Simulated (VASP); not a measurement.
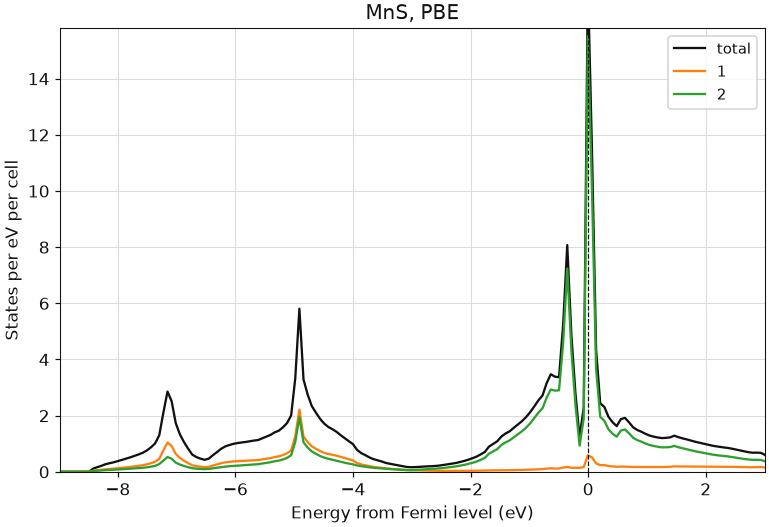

Density of states. Energies are counted from the Fermi level. The partial curves are resolved by atom and angular momentum inside the PAW spheres; the rest of the total lies between the spheres.

Calculation on rocksalt MnS, space group Fm-3m (No. 225), 2 atoms in the primitive cell; cubic a = 4.692 Å.

Level of theory: PBE, VASP PAW PBE potentials, recommended, no spin polarisation, no spin-orbit coupling, 12×12×12 k mesh in the self-consistent step, 520 eV cutoff, Gaussian smearing of 0.05 eV; code VASP 6.6.1.

Q: Assign each number in the legend. The candidates: Mn, S.

A: 1 is S; 2 is Mn.

Q: Metal or insulator, and how many states lie at the Fermi level?

A: It is a metal. The density of states is about 9.8 per eV and cell at the Fermi level (mean within 0.1 eV) and changes fast nearby: within 0.3 eV it runs from 1.2 to 18 per eV and cell.

The density of states was taken on a 18×18×18 mesh with tetrahedron occupations. An odd number of electrons without spin polarisation forces a metal; a magnetic or distorted state may lie lower. The run has no spin polarisation, though such a crystal can be magnetic.

Time and hardware: the VASP run behind this (2 atoms in its input) took 2.6 min of wall time on one MPI rank of AMD EPYC 7R43 (Zen 3). Launch command: `mpirun -np 1 vasp_std > vasp.out`. The host was shared with other jobs.
